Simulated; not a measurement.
Below: the site moment of GdCo2B2, space group I4/mmm.

Computed with an electronic-structure code: LDA with U = 6 eV on Gd f; plane-wave spin-polarised DFT, collinear, default PAW files, self-consistent single point. Run with cutoff 420 eV, 8×16×16 k-mesh, Fermi-Dirac occupations, smearing width 0.1 eV, search for lower states off, initial order antiferro q=(1/2,1/2,1/2) +-+-+-, supercell matrix ([2, 0, 0], [1, 1, 0], [1, 0, 1]), start orbitals atoms, PAW set soft 2, starting moments 7 -7 2 -2 2 -2 0 0 0 0 μB. The program's warnings: filled band counts differ across k points. Functional: LDA with U = 6 eV on Gd f. The state is antiferromagnetic and need not be the lowest. The cell is a database entry; whether it is the phase that this substance takes at low temperature was not checked, so the results belong to this structure alone. The program's own search for lower states was off in the run that this rests on. The 4f shell is half filled, so it carries no orbital moment to first order.

The database entry behind the starting cell has ideal inner coordinates that were not refined, so it need not match the best structure at ambient conditions.

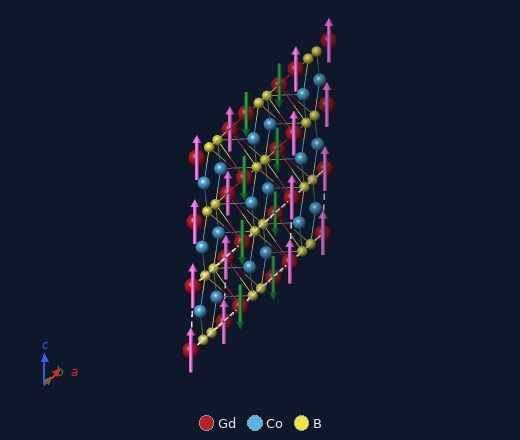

Site moment as arrows, the longest 7.00 μB. Up and down stand for the sign. Arrows give size and sign along the axis of quantisation, drawn up and down the page. The two directions have two colours. Bonds to atoms that aren't drawn are left out. 1×1×3 cells are drawn. Some periodic images of atoms are drawn too.

What does this show?

Of the site moment by atom, the largest in size is 7.00 μB, on Gd1. By Hund's rule a half-filled 4f shell holds seven parallel spins, so Gd carries about 7 μB. Opposed moments of equal size cancel, so the cell has no net moment. Symmetry leaves 3 kinds of site among the 10 atoms, and equivalent atoms carry values of equal size.

Site moment by atom:

```
atom  site moment (μB)
 Gd1              7.00
 Gd2             -7.00
 Co3              0.00
 Co4              0.00
 Co5              0.00
 Co6              0.00
  B7              0.01
  B8             -0.01
  B9              0.01
 B10             -0.01
```

The run (SCF, LDA+U, spin-polarised, GdCo2B2, 10 atoms, k-mesh 8×16×16, cutoff 420 eV) took 99 s on 4 threads of Arm Neoverse V2, shared host.

[Logs and program files are shortened in this print: banners, set-up blocks, solver, clock and traceback lines can be left out without a mark of their own.]

[Logs are printed without paths, hosts, clocks, repeated set-up lines and the standing remarks that a program may print on its own settings, such as how far it seeks lower states.]

[Hosts, paths, dates, database ids (printed as entryN), source tags and the programs' standing remarks are cut or masked in the printed files.]

[Where a cell is said to come from a database of computed structures, the database is the Materials Project.]
